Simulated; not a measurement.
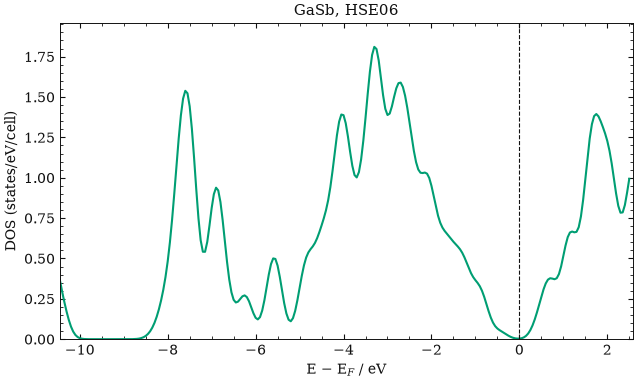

Density of states. Energies are counted from the Fermi level. The curve is built from the levels of the k mesh with Gaussians 0.4 eV wide, which also blur the band edges.

The material is GaSb, space group I-4m2 (No. 119), 2 atoms in the cell, epitaxial (xy) strain −3.0%.

DFT, HSE06, plane waves, PAW, no spin polarisation, 6×6×6 k mesh, Fermi-Dirac smearing of 0.02 eV.

> Is there a gap at the Fermi level, and how wide?

There is a gap; over the k points computed it is 0.92 eV (direct among those points).

> How wide is the upper valence band?

The upper group of valence states starts about 7.9 eV under the valence-band top (which lies at −0.5 eV on this axis), with a gap beneath it; it holds about 6 electrons a cell.

Spin-orbit coupling is left out, which matters for Sb.

Cost: the HSE06 single point behind this (2 atoms in its input) needed 56 s on 4 threads of Arm Neoverse V1, with a peak memory of 1.9 GiB. The host was shared with other jobs. The program was a development build.
